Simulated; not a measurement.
# Free energy of SiC against volume

Moissanite 3C (SiC) in the cubic space group F4̄3m. Phonons at six volumes (PBE) give the vibrational free energy that is added to the static energy. Triangles mark the minima; the curves are shifted so that they don't overlap.

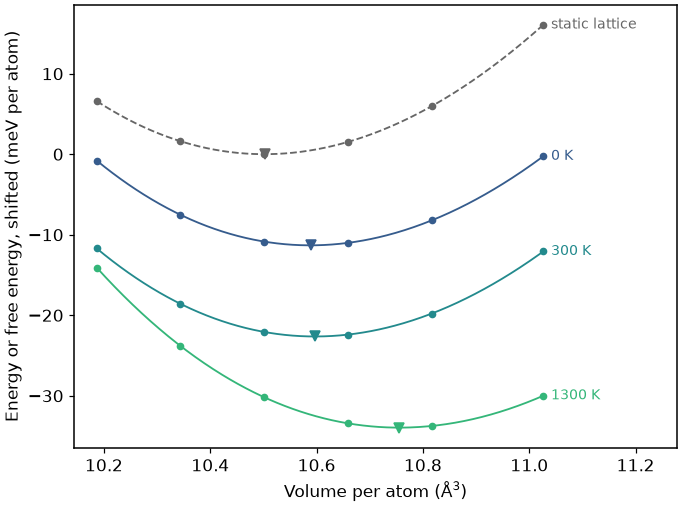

Zero-point vibrations alone move the best volume from 10.50 to 10.59 Å³ per atom, by 0.82 %. At 1300 K the minimum lies at 10.75 Å³, 1.6 % above that at 0 K. Where phonons soften on expansion, a larger volume gains entropy, and with temperature that outweighs the elastic cost.

Unless a measurement is named, the values are calculated.

Measured cost: 92 s on 2 threads of Arm Neoverse V2, shared host (DFPT phonons, PBE, SiC, 2 atoms, k-mesh 12×12×12, cutoff 420 eV, q-mesh 4×4×4).
